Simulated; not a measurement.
## Field-gradient calculation, with input and output: Sn

- system: Sn (I4₁/amd, 2 atoms in the cell)
- method: DFT, LDA, PAW with the program's default frozen-core files, scalar-relativistic, no spin polarisation

The structure derives from an entry of the Crystallography Open Database. Its volume is 0.98 times that of the source entry. It belongs to a series of runs on one base structure; here: volume scaled by 0.98, PAW files. Figures and captions count atoms from 1; the log counts them from 0 in places.

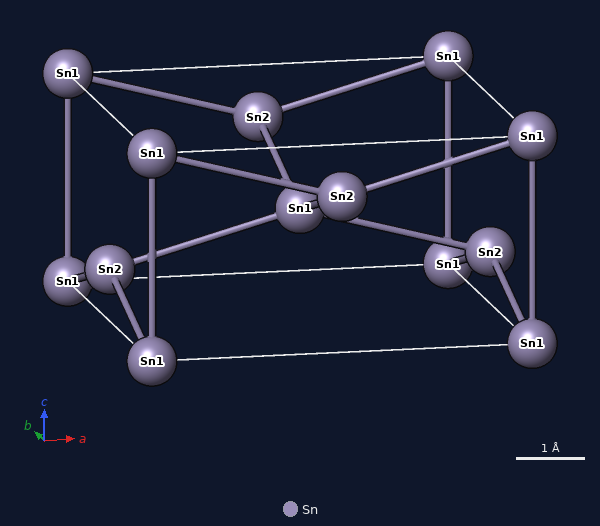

Figure 1. The structure (ball-and-stick view of the cell 2 times as large as that of the calculation, set on its symmetry axes, seen slightly off an axis; atoms are numbered from 1 in the order of the input).

**The input**
```yaml
crystal:
  lattice:
    - [-2.8962799473, 2.8962799473, 1.579974175]
    - [2.8962799473, -2.8962799473, 1.579974175]
    - [2.8962799473, 2.8962799473, -1.579974175]
  atoms:
    - { symbol: Sn, position: [0.0, 0.0, 0.0] }
    - { symbol: Sn, position: [0.75, 0.25, 0.5] }
kpoints:
  mp_grid: { grid: [15, 15, 10] }
scf:
  occupations: { method: fermi_dirac, width: 0.05 }
hamiltonian:
  xc: lda
  pseudopotentials: { kind: paw }
output:
  forces: true
  stress: true
  eigenvalues: true
  efg: { contact_densities: true }
  write_density: true
  write_potential: true
  elf: true
  volumetric_format: npy
```

Launch command:
```bash
dft run input.yaml --threads 1 --pin off --max-ram 3072MiB --backend cpu --events-out ev --progress --plain --runs-dir out
```

**What the program printed**
```
Warning: crystal.symmetry: narrowed to the stabiliser of the k-point mesh — unitary ops 16 → 4; excluded 12 operations that carry a point of the 15×15×10 mesh (shift [0, 0, 0]) off the mesh (the run samples exactly the mesh kpoints.mp_grid names, as under crystal.symmetry.detect: false, and its converged state has the mesh's symmetry, not the crystal's; ε∞, the Born charges and the force constants of a linear response (`dielectric:` by the response, `phonons.method: dfpt`) are averaged over those of the crystal's operations that the state keeps within a tolerance, where `mesh_tensors`, `unaveraged_element` or `gamma_mean_max_change_ev_ang2` stands beside them; a row that `dielectric.field_direction` solves alone is averaged likewise, with nothing beside; a Γ-centred mesh of equal divisions is mapped onto itself by every operation and keeps the whole group, as does a half-shifted one under kpoints.further_shifts: images)
Sn: output.efg is read without spin–orbit coupling, which moves field gradients at and beside such atoms by some per cent and up to a factor of two; PAW files take it under magnetization.noncollinear and magnetization.spin_orbit
Engine: dft, aarch64-unknown-linux-gnu
Pseudopotentials: kind: paw
Pseudopotential: Sn, paw, valence charge 14, recommended cutoff 420 eV (normal), Sn.paw
Functional definition: SPW92
  exchange = slater_x
  correlation = pw_c
Crystal: 2 atoms, lattice volume = 53.014 Å³
Basis set: ecut = 420 eV, 1045 PW (Γ)
Bands: 18, of which v1, the nominal top of the filled ones, is band 14 counted from 1 (13 counted from 0)
Symmetry: 4 space group operations
k-points: 608 of 2250
Non-local potential: Sn, projectors of the file, l = 0: 2, l = 1: 2, l = 2: 2, l = 3: 2
PAW form: soft (Blöchl's): semilocal exchange-correlation on the pseudo side does not see the compensation charge
PAW frozen core: Sn, regenerated for the run's functional, and the local potential with it (the file was generated under x = pbe(κ = 0.804, μ = 0.2195149727645171), c = pbe(β = 0.06672455060314922))
PAW one-centre angular grid: Sn, 590 points (default); XC on 64 Gauss nodes
Initial density: superposition of atomic densities (neutral atoms: chi_scale 0, normalization atom), corrected by the library's trained network
Initial wavefunctions: pseudopotential atomic-orbital guess
Functional: x = slater, c = lda
SCF iter   1: F=—  HF=-11759.074629 eV  |F-HF|=—  |Δ(HF+E_count)|=         —  Δρ=6.71e-3  dr2=1.06e-2  ethr=1.77e-3  ⟨swp⟩=6.0  Hψ=56160  notcnv=0
preconditioner: auto → Kerker (q_TF=auto, 2.453 Å⁻¹)  [metal: Δε(μ)=0.004 eV  Ē_g=20.204 eV  σ=0.050 eV  W_gap=0.02  n_scr=16 (ndim 8)  ℏωp=27.0 eV  f_vac=0.000  D(μ)=0.98/eV (n_scr^D=4)]
SCF iter   2: F=—  HF=-11759.068584 eV  |F-HF|=—  |Δ(HF+E_count)|=   6.04e-3  Δρ=3.58e-3  dr2=3.13e-3  ethr=3.79e-5  ⟨swp⟩=2.1  Hψ=19440  notcnv=0  defer=4
SCF iter   3: F=—  HF=-11759.067503 eV  |F-HF|=—  |Δ(HF+E_count)|=   1.08e-3  Δρ=4.88e-4  dr2=1.82e-4  ethr=1.12e-5  ⟨swp⟩=2.0  Hψ=17018  notcnv=0  defer=4
SCF iter   4: F=—  HF=-11759.067461 eV  |F-HF|=—  |Δ(HF+E_count)|=   4.22e-5  Δρ=4.28e-4  dr2=4.73e-5  ethr=6.49e-7  ⟨swp⟩=2.0  Hψ=19470  notcnv=0  defer=4
SCF iter   5: F=—  HF=-11759.067424 eV  |F-HF|=—  |Δ(HF+E_count)|=   3.69e-5  Δρ=5.97e-5  dr2=3.06e-6  ethr=1.69e-7  ⟨swp⟩=2.0  Hψ=19403  notcnv=0  defer=4
SCF iter   6: F=—  HF=-11759.067424 eV  |F-HF|=—  |Δ(HF+E_count)|=   4.36e-7  Δρ=4.83e-5  dr2=1.26e-6  ethr=1.09e-8  ⟨swp⟩=1.0  Hψ=10938  notcnv=0  defer=4
SCF iter   7: F=-11759.067423 eV  HF=-11759.067423 eV  |F-HF|=2.86e-8  |Δ(HF+E_count)|=   6.67e-7  Δρ=7.53e-6  dr2=2.58e-8  ethr=3.57e-10  ⟨swp⟩=7.4  Hψ=71867  notcnv=0
SCF 1 converged in 7 iterations: F = -11759.067423 eV  dr2 = 2.58e-8
  greatest PAW one-centre occupation: 0.992 electrons in one spin orbital (limit 2), on the Sn atom at site 1 (counted from 0), in its partial waves of l = 2
```

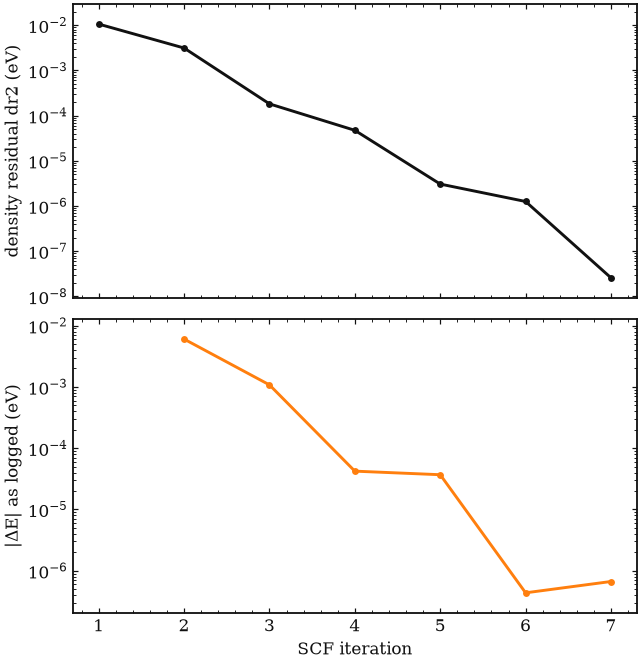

Figure 2. Convergence of the self-consistent field: density residual dr2 and size of the energy change against the SCF iteration. The residual falls at every step.

```
SCF converged after 7 iterations
Free energy (F): -11759.067423 eV
Harris-Foulkes:  -11759.067423 eV  (|F-HF|=2.86e-8)
Internal energy: -11759.059320 eV  (E = F + TS)
E sigma→0 (E₀):  -11759.063372 eV
Entropy (-TS):   -0.008103 eV (-4.051 meV/atom)
Fermi energy:    10.744378 eV
--- Per-component energies (eV) ---
  E_band       = -162.438690
  E_kinetic    = 376.605647
  E_local      = -1678.422436  (includes V_loc(G=0)·N_el)
  E_nonlocal   = -56.058829
  E_hartree    = 1051.519929
  E_xc         = -758.820370
  E_vxc        = -198.177567  (∫ρ·V_xc dr)
  E_paw        = -7989.184706  (= ΣΔE_a)
  E_vpaw       = -709.415180  (= ΣTr[D̂ρ^β])
  E_aug_tail   = -0.000001  (compensation charges beyond the density's cutoff)
  E_ewald      = -2705.548351
  E_core_change = 0.849796  (= ΣΔE_core)
  E_smearing   = -0.008103  (= −TS)
  E_closure    = -0.000000  (closes the sum)
  Σ components = -11759.067423   (vs F -11759.067423, Δ=0.00e0)
--- Forces (eV/Å), atoms counted from 1 ---
  atom   1  Sn     0.00169974    -0.00169974     0.00000000
  atom   2  Sn    -0.00169974     0.00169974     0.00000000
  max |Σ_I F_I| component: 0.00e0 eV/Å
--- Stress (GPa, compression-positive) ---
       -0.300407      -0.121733       0.050567
       -0.121733      -0.300407       0.050567
        0.050567       0.050567      -1.475316
  P = ⅓ Tr σ = -0.6920 GPa (-6.920 kbar)
--- PAW observables at the nuclei: V_zz in 10²¹ V/m², potentials from the cell's mean, atoms counted from 1 ---
  atom   1  Sn V_zz =    +4.600484   η = 0.0852   by run symmetry: allowed
            electrostatic potential = -8174.626530 V   contact ρ = 1231486.065256 e/Å³
  atom   2  Sn V_zz =    +4.600484   η = 0.0852   by run symmetry: allowed
            electrostatic potential = -8174.626530 V   contact ρ = 1231486.065256 e/Å³
--- Band table (eV; the first three rows and the last of 608) ---
  k-point 0: bands = ["-10.8291", "-10.7331", "-10.6925", "-10.6751", "-10.5133", "-10.5126", "-10.5015", "-10.5008", "-10.4067", "-10.2907", "-0.5914", "7.0616", "8.7255", "8.7258", "13.8089", "17.0380", "17.0387", "17.6508"]
  k-point 1: bands = ["-10.8202", "-10.7348", "-10.6851", "-10.6805", "-10.5177", "-10.5076", "-10.4984", "-10.4982", "-10.4120", "-10.2999", "-0.4995", "6.3088", "8.8358", "9.3040", "14.2328", "16.2457", "16.5402", "17.6061"]
  k-point 2: bands = ["-10.7940", "-10.7386", "-10.6951", "-10.6627", "-10.5318", "-10.4956", "-10.4929", "-10.4885", "-10.4274", "-10.3251", "-0.2240", "5.0604", "9.1633", "10.1002", "14.9619", "15.4323", "15.4922", "17.3168"]
  k-point 607: bands = ["-10.7479", "-10.7479", "-10.5450", "-10.5450", "-10.5271", "-10.5271", "-10.5067", "-10.5067", "-10.4954", "-10.4954", "3.0433", "3.0433", "5.8957", "5.8957", "15.8313", "15.8313", "20.1749", "20.1749"]
```

**File rho_z.tsv**
```
# z_ang	rho[e/angstrom^3]
# format = dft-planar-average/11
# lattice	-2.896279947	2.896279947	1.579974175
# lattice	2.896279947	-2.896279947	1.579974175
# lattice	2.896279947	2.896279947	-1.579974175
# sites	2
# site	50	0.000000000	0.000000000	0.000000000
# site	50	0.000000000	2.896279947	0.789987088
0.000000	1.027046e0
0.146337	9.568852e-1
0.292675	7.813327e-1
0.439012	5.764621e-1
0.585350	4.056391e-1
0.731687	2.924689e-1
0.878025	2.304588e-1
1.024362	2.044436e-1
1.170700	2.044436e-1
1.317037	2.304588e-1
1.463375	2.924689e-1
1.609712	4.056391e-1
1.756050	5.764621e-1
1.902387	7.813327e-1
2.048725	9.568852e-1
2.195062	1.027046e0
2.341400	9.568852e-1
2.487737	7.813327e-1
2.634075	5.764621e-1
2.780412	4.056391e-1
2.926750	2.924689e-1
3.073087	2.304588e-1
3.219425	2.044436e-1
3.365762	2.044436e-1
3.512100	2.304588e-1
3.658437	2.924689e-1
3.804775	4.056391e-1
3.951112	5.764621e-1
4.097450	7.813327e-1
4.243787	9.568852e-1
```

**File v_z.tsv**
```
# z_ang	v_es[eV]	v_tot[eV]
# format = dft-planar-average/11
# xc	lda
# density_cutoff_ev	1680
# datasets	Sn=:simpson_from_first_knot:soft:shift=-1220914
# lattice	-2.896279947	2.896279947	1.579974175
# lattice	2.896279947	-2.896279947	1.579974175
# lattice	2.896279947	2.896279947	-1.579974175
# sites	2
# site	50	0.000000000	0.000000000	0.000000000
# site	50	0.000000000	2.896279947	0.789987088
0.000000	9.895262e0	-2.465781e0
0.146337	9.625718e0	-2.580429e0
0.292675	8.951127e0	-2.830563e0
0.439012	8.210201e0	-2.983052e0
0.585350	7.782119e0	-2.792953e0
0.731687	7.893990e0	-2.154099e0
0.878025	8.467897e0	-1.221594e0
1.024362	9.054371e0	-4.642109e-1
1.170700	9.054371e0	-4.642109e-1
1.317037	8.467897e0	-1.221594e0
1.463375	7.893990e0	-2.154099e0
1.609712	7.782119e0	-2.792953e0
1.756050	8.210201e0	-2.983052e0
1.902387	8.951127e0	-2.830563e0
2.048725	9.625718e0	-2.580429e0
2.195062	9.895262e0	-2.465781e0
2.341400	9.625718e0	-2.580429e0
2.487737	8.951127e0	-2.830563e0
2.634075	8.210201e0	-2.983052e0
2.780412	7.782119e0	-2.792953e0
2.926750	7.893990e0	-2.154099e0
3.073087	8.467897e0	-1.221594e0
3.219425	9.054371e0	-4.642109e-1
3.365762	9.054371e0	-4.642109e-1
3.512100	8.467897e0	-1.221594e0
3.658437	7.893990e0	-2.154099e0
3.804775	7.782119e0	-2.792953e0
3.951112	8.210201e0	-2.983052e0
4.097450	8.951127e0	-2.830563e0
4.243787	9.625718e0	-2.580429e0
```

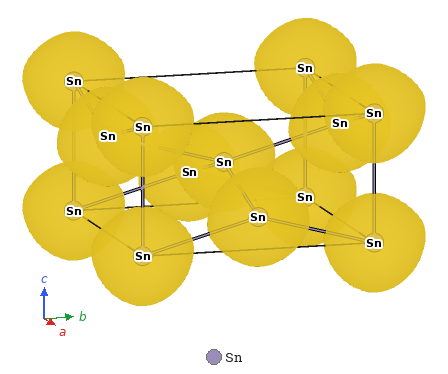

Figure 3. Isosurface of the valence electron density at 0.3 e/Å³ (yellow), seen slightly off an axis. Sticks mark near contacts. The outline is the cell set on symmetry axes. At this value the density breaks into separate islands; it holds about 80 % of the electrons treated as valence (semicore included). It is pinched off along the Sn–Sn (3.00 Å) and Sn–Sn (3.16 Å) contacts. On the grid the lowest density along these lines, outside the cores, is 0.26 e/Å³ (Sn–Sn, 3.00 Å) and 0.19 e/Å³ (Sn–Sn, 3.16 Å). In a PAW calculation such maps are meaningful between the atoms, not at the nuclei.

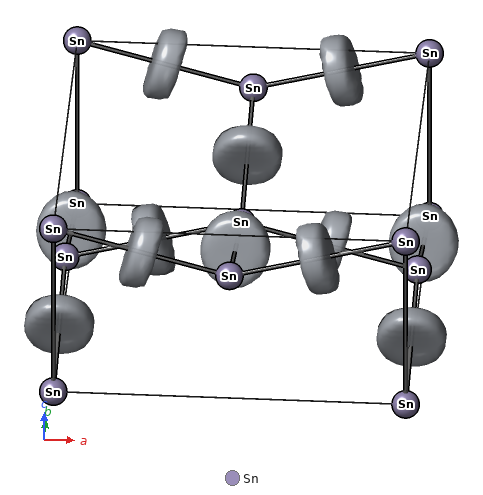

Figure 4. Isosurface of the ELF at 0.45 (grey), seen at an oblique angle. Core shells and regions of very low density are left out. Sticks mark near contacts. The outline is the cell set on symmetry axes. Values along the shortest contacts: Sn–Sn (3.00 Å): the ELF is about 0.55 at the midpoint, as expected for metallic bonding. Sn–Sn (3.16 Å): the ELF is about 0.40 at the midpoint, as expected for nearly free electrons, as in a simple metal.

**Key numbers**

- outcome: converged
- space group (tolerance 0.01 Å): I4₁/amd (141)
- electrons treated: 28
- free energy: −11759.0674 eV
- Fermi energy: 10.744 eV
- pressure: −0.69 GPa
- field gradient V_zz (10²¹ V/m²): Sn 4.60, Sn 4.60
- largest force (length of the vector): 0.002 eV/Å
- hardware: 1 thread of Arm Neoverse V2, 24 GiB of memory available, shared host
- wall time: 35 s
- peak memory: 0.68 GiB

**Notes**

The program warns: the field gradients leave out spin–orbit coupling; the k-point mesh lowers the symmetry that the run can use.
